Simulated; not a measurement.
Single-point calculation, with input and output: Mo2S4

The run: single-point calculation of Mo2S4. Method and program: RKS PBE0-D4/def2-TZVP.

The geometry comes from this level: PBE0-D4/def2-SVP.

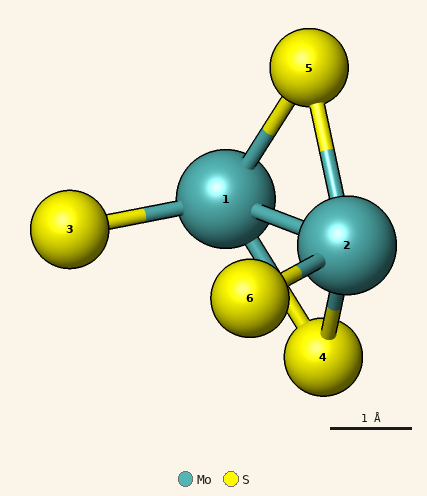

The structure (ball-and-stick view, seen at a tilt; atoms are numbered from 1 in the order of the input). Sticks mark near contacts. Bond lengths as drawn: Mo–Mo 2.37 Å and Mo–S 2.11 to 2.30 Å.

The input:
```yaml
crystal:
  periodic: [false, false, false]
  atoms:
    - {symbol: Mo, position_ang: [0.419274, -0.036452, -1.222373]}
    - {symbol: Mo, position_ang: [0.142190, -0.802649, 1.003096]}
    - {symbol: S, position_ang: [-0.616406, 1.798240, -1.333107]}
    - {symbol: S, position_ang: [-1.049938, -1.737862, -0.730018]}
    - {symbol: S, position_ang: [2.132607, 0.120332, 0.305977]}
    - {symbol: S, position_ang: [-1.027728, 0.658390, 1.976424]}
basis:
  gaussian: {orbitals: def2-TZVP, initial_orbitals: start.molden}
hamiltonian: {xc: pbe0, dispersion: d4}
scf: {omitted_lower_state_checks: [starts]}
output: {orbitals: {seedname: orbitals}}
```

Machine: 4 threads of Arm Neoverse V1, 23 GiB of memory available, shared host.

Command:
```bash
dft run in.yaml --threads 4 --pin off --events-out ev --progress --plain --max-ram 4787MiB
```

Log:
```
Functional definition: PBE0
  name "PBE0"
  cite "Adamo & Barone, J. Chem. Phys. 110, 6158 (1999) doi:10.1063/1.478522"
  cite "Perdew, Burke & Ernzerhof, Phys. Rev. Lett. 77, 3865 (1996) doi:10.1103/PhysRevLett.77.3865"
  parent pbe
  parameter a = 0.25
  parameter kappa = 0.804
  parameter beta = 0.06672455060314922
  exchange = (1 - a)*pbe_x(kappa = kappa, mu = beta*pi^2/3) + a*exact_x
  correlation = pbe_c(beta = beta)
these checks for a lower state are left out or cut short: starts
1840 factors; their error is unknown
mean field evaluation 1: about -46962.8868 eV, gradient 3.2e2 eV
mean field evaluation 2: about -46996.5614 eV, gradient 4.3e1 eV
mean field evaluation 4: about -47038.3091 eV, gradient 2.4e1 eV
mean field evaluation 8: about -47043.9761 eV, gradient 8.5e-1 eV
mean field -47044.19238491 eV, -1728.8421824465 hartree, gradient 2.3e-5 eV, S^2 0.000000; 0 other end points of the search recorded, 0 dependent functions left out
reference -47044.19242431 eV, -1728.8421838945 hartree; 46, 46 occupied and 182, 182 virtual orbitals, 1840 factors
Total energy: -47044.63308854 eV, -1728.8583780062 hartree
Checks for a lower state left out: starts
```

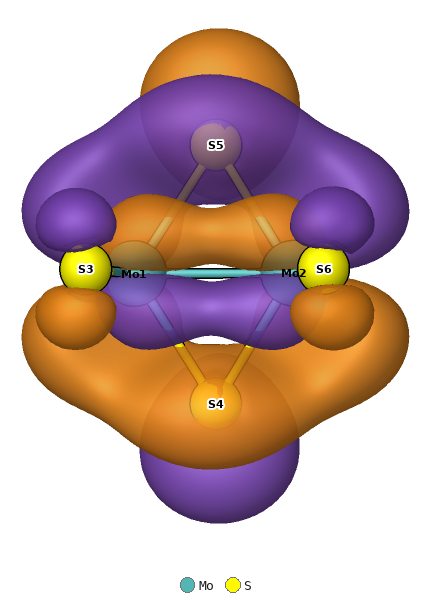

One frontier orbital at ±0.05 Å⁻³ᐟ² (orange and purple are the two phases), seen face on. The LUMO, at −3.78 eV. It lies mainly on Mo1 (30 %), Mo2 (30 %), S4 (20 %) and S5 (20 %).

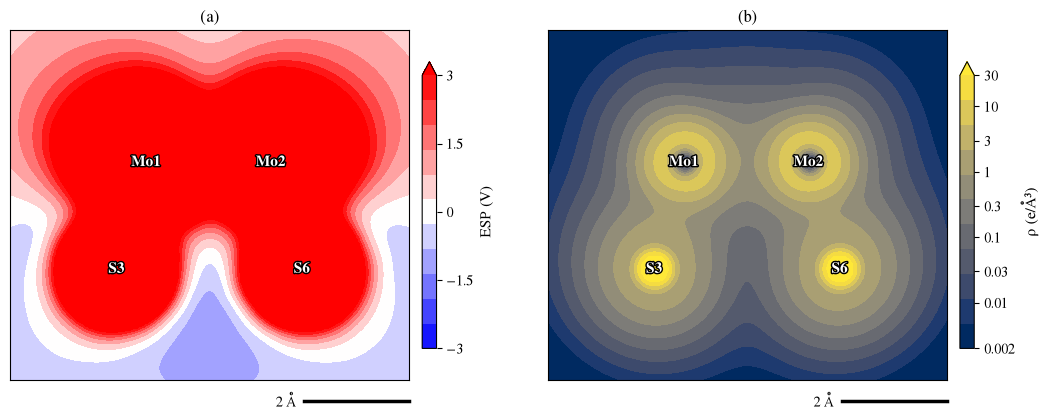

(a) electrostatic potential; (b) electron density on the plane of atoms Mo1, Mo2 and S6. Mo–S (2.11 Å): ρ is about 1.1 e/Å³ halfway. Mo–Mo (2.37 Å): ρ at the midpoint is about 0.8 e/Å³.

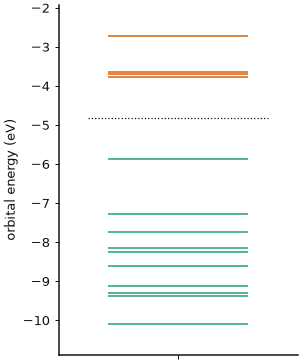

Orbital energies near the frontier; the dotted line parts filled from empty levels, and levels within 0.02 eV of each other stand side by side. Highest filled −5.86 eV, lowest empty −3.78 eV, 2.08 eV apart.

Results in brief:

```json
{"quantity": "outcome", "value": "converged"}
{"quantity": "total energy", "value": "−47044.6331 eV"}
{"quantity": "mean-field energy", "value": "−47044.1924 eV"}
{"quantity": "dispersion energy", "value": "−0.4407 eV"}
{"quantity": "SCF solution under orbital rotations", "value": "stable"}
{"quantity": "HOMO", "value": "−5.86 eV"}
{"quantity": "LUMO", "value": "−3.78 eV"}
{"quantity": "wall time", "value": "12 s (CPU time 44 s)"}
{"quantity": "peak memory", "value": "0.95 GiB"}
```
